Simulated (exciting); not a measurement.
# The N K absorption edge of BN, electron and core hole interacting

BN (space group Fmm2, No. 42); a = 2.503 Å, b = 6.991 Å and c = 4.332 Å. The absorbing N atom has three B at 1.44 Å as nearest neighbours. The all-electron program exciting solved the Bethe–Salpeter equation for the N K edge on LDA bands, with 10 empty bands on 5 × 5 × 5 k-points and a Lorentzian half width of 0.45 eV. One curve leaves out the interaction between the excited electron and the core hole.

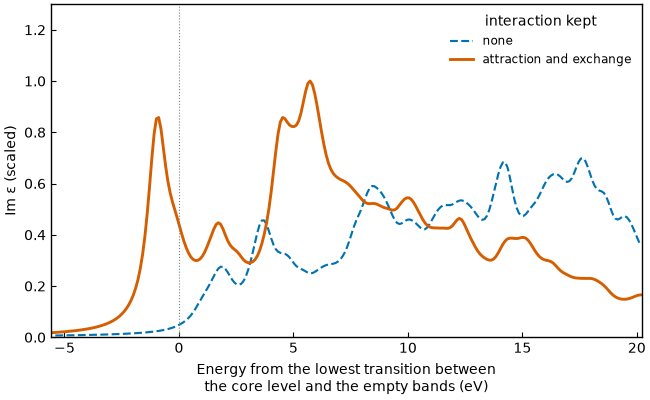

In the range drawn the curve without any interaction is highest at 14.2 and 17.6 eV, the one with the full interaction at 5.7 eV. Of the absorption drawn, the part below 3 eV rises from 7 to 23 %: the attraction between the electron and the hole moves weight down. The maximum at −0.9 eV lies under the onset: there the electron is bound to the core hole. On 125 k-points such energies aren't converged. With 125 k-points the small features at higher energy aren't all real. Absolute edge energies aren't given, since Kohn–Sham levels miss them by far. This is not the usual form of BN, which has the space group P6₃/mmc.

Values given without a source come from calculations.

Measured cost of this study's runs, whether or not they are used above (exciting, LDA, LAPW, BN, 2 atoms), on shared hosts:

| run | k-mesh | empty bands | hardware | runs | wall time |
| --- | --- | --- | --- | --- | --- |
| SCF | 6×6×6 | – | 4 MPI ranks of Arm Neoverse V1 | 2 | 22 to 24 s each |
| core-level BSE | 5×5×5 | 10 | 4 MPI ranks of Arm Neoverse V1 | 1 | 6.9 min |
| independent-particle core spectrum, from stored matrix elements | 5×5×5 | 10 | 4 threads of Arm Neoverse V1 | 1 | 1.5 s |

Each time is that of one step. Some steps read the files of earlier runs, which need not all be listed here.
